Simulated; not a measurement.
# Li2S: what the fields show

Input file:

```
crystal:
  lattice:
    - [0.0, 2.7977671611, 2.7977671611]
    - [2.7977671611, 0.0, 2.7977671611]
    - [2.7977671611, 2.7977671611, 0.0]
  atoms:
    - { symbol: Li, position: [0.25, 0.25, 0.25] }
    - { symbol: Li, position: [0.75, 0.75, 0.75] }
    - { symbol: S, position: [0.0, 0.0, 0.0] }
basis:
  ecutwfc: 520.0
kpoints:
  mp_grid: { grid: [8, 8, 8] }
hamiltonian:
  xc: r2scan
scf:
  occupations: { method: gaussian, width: 0.05 }
output:
  forces: true
  stress: true
  eigenvalues: true
  write_density: true
  write_potential: true
  elf: true
  volumetric_format: npy
```

Command:

```sh
dft run input.yaml --threads 1 --pin off --max-ram 2048MiB --backend cpu --events-out ev --progress --plain --runs-dir out
```

Below, planes, directions and counts refer to the conventional cell (a = 5.60 Å, b = 5.60 Å, c = 5.60 Å, α = 90.00°, β = 90.00°, γ = 90.00°).

Space group Fm-3m; changed on purpose from its base cell (mode 6 frozen in at +0.000 Å, equal normal strain along x, y and z -0.0167); computed pressure about 2 GPa in this cell.

Computed with DFT r2SCAN, scalar-relativistic, plane waves, PAW.

The density is the valence pseudo-density of a PAW calculation; it isn't the true density close to the nuclei.

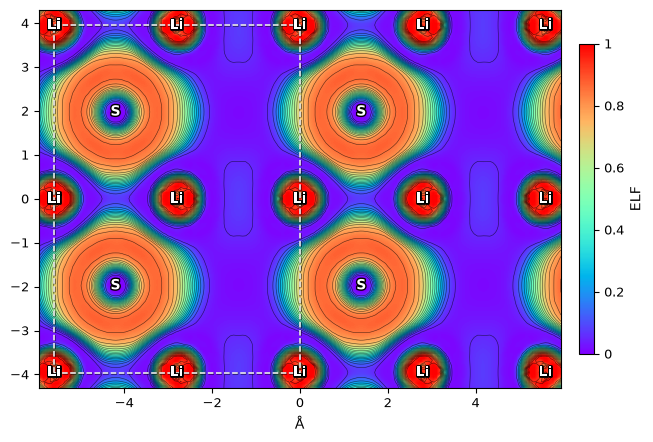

Figure 1. Electron localisation function on the (101) plane of the conventional cell.

### Describe what can be read from this map.

Atoms in the plane: Li and S. Li–S (2.42 Å): the ELF peaks at about 0.85 in the valence shell of S, 0.9 Å from its nucleus, and falls to about 0 next to Li: a closed-shell, largely ionic contact. The features right at Li lie inside the PAW spheres, where the map follows smoothed inner orbitals and isn't to be read closely.

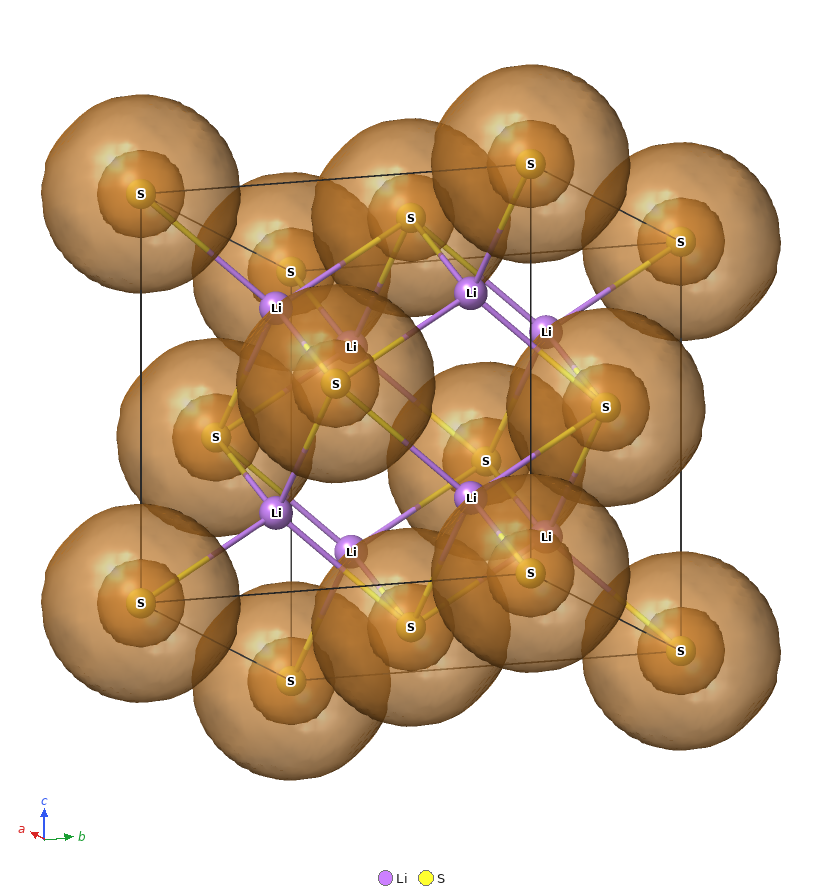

Figure 2. Isosurface of the electron localisation function at 0.75 (orange), seen at an oblique angle. Core shells and regions of very low density are left out. Sticks mark near contacts.

### Describe the localisation domains.

The ELF exceeds this value in four regions wrapped around S (the valence shell of each), counted in one cell of 12 atoms. Any copies at cell faces, edges or corners count once.

### Metal or insulator at this level of theory?

It is gapped, with a Kohn–Sham gap of 3.8 eV on the k-point mesh (the band edges may lie off the mesh, which would make the gap smaller).

The r2SCAN single point behind this (3 atoms in its input) took 3.8 s of wall time on one thread of Arm Neoverse V1, with a peak memory of 0.39 GiB. The host was shared, and the program was a development build.
